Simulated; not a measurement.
# Second-order quadrupolar lines: ¹⁷O in K₂CO₃

K₂CO₃ in the hexagonal space group P6₃/mmc. The field gradients at the nuclei come from a PBE calculation by the program. ¹⁷O has spin 5/2. Drawn is its central transition under fast spinning, to second order in the quadrupolar coupling, with 3.8 ppm of broadening; dotted lines mark the isotropic shift.

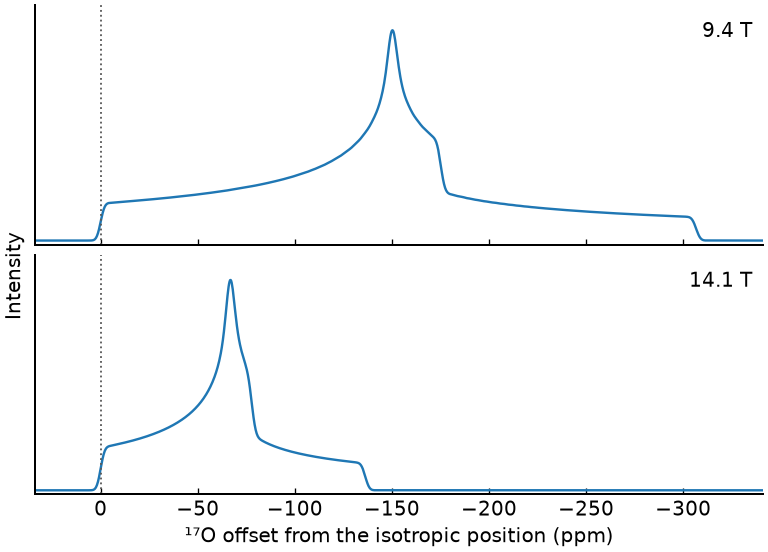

```
site                         neighbours  atoms in the computed cell  C_Q (MHz)     η
   O  one C and six K at 1.30 to 3.65 Å                           6       7.20  0.99
```

One site gives one such line: its steps and horns come from crystallites in all orientations, not from several sites. The second-order effect pulls the line to the right of its isotropic position, the centre of gravity of O by 140.2 ppm at 9.4 T and by 62.3 ppm at 14.1 T. In ppm it falls with the square of the field, so the width shrinks by the same factor, 2.2. The run says nothing on whether this crystal structure is the stable one.

Measured cost: 2 s on 4 threads of Arm Neoverse N1, shared host (SCF and fields at the nuclei, PBE, K2CO3, 12 atoms, k-mesh 4×4×3, cutoff 420 eV).
